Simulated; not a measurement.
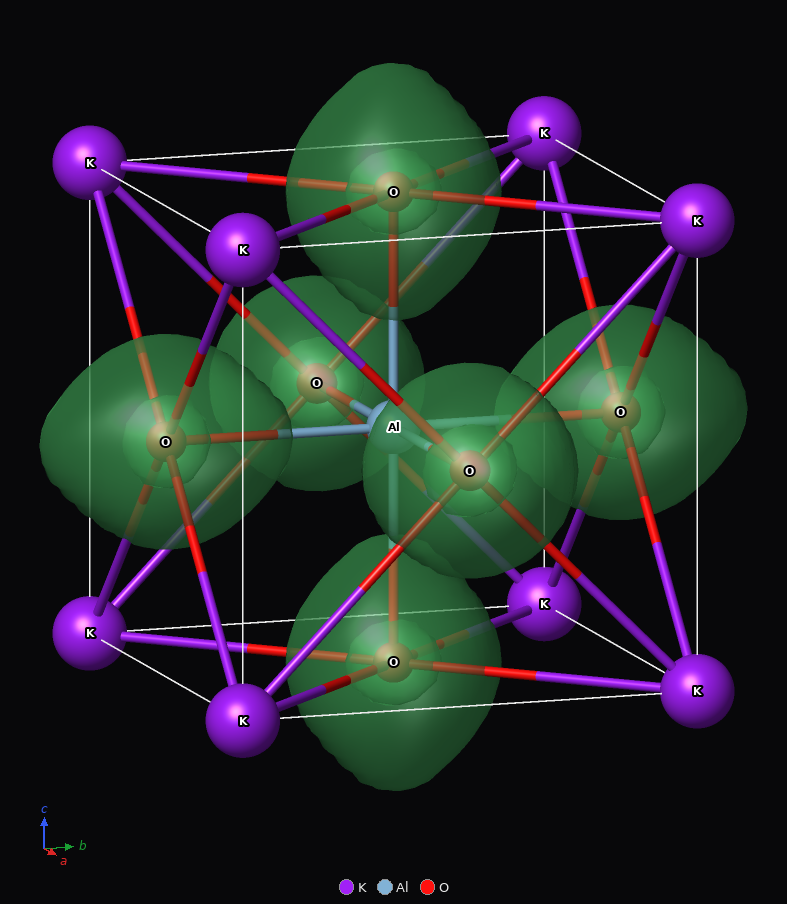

The picture shows: KAlO3. Isosurface of the ELF at 0.7 (green), seen slightly off an axis. Only the valence region is drawn (cores and ρ < 0.01 e/Å³ removed). Sticks mark near contacts.

Space group Pm-3m; a structure from a database of computed crystals, not necessarily the ambient phase; computed pressure about −6 GPa in this cell.

Computed with an electronic-structure code, Kohn-Sham DFT of a periodic cell, PBEsol, built-in PAW.

In a PAW calculation such maps are meaningful between the atoms, not at the nuclei.

**Where are the electrons localised?**

The surface consists of three regions on O in which the atom's valence shell and bonds are merged, counted in one cell of 5 atoms. Any copies at cell faces, edges or corners count once.

Values along the shortest contacts:
Al–O (1.93 Å): the ELF peaks at about 0.85 in the valence shell of O, 0.7 Å from its nucleus, and is about 0.80 at the midpoint. K–O (2.73 Å): the ELF is about 0.05 at the midpoint: no shared electron pair shows on this line.

**Metal or insulator at this level of theory?**

It is gapless in this calculation (a metal or semimetal).

A run of the PBEsol band structure behind this (5 atoms in its input) took 9.2 s of wall time on one thread of Intel Xeon at 2.3 GHz, with a peak memory of 0.39 GiB. Command: `dft run input.yaml --threads 1 --pin off --max-ram 3584MiB --backend cpu --events-out ev --progress --plain --runs-dir out`. The host was shared with other jobs. The program was a development build.
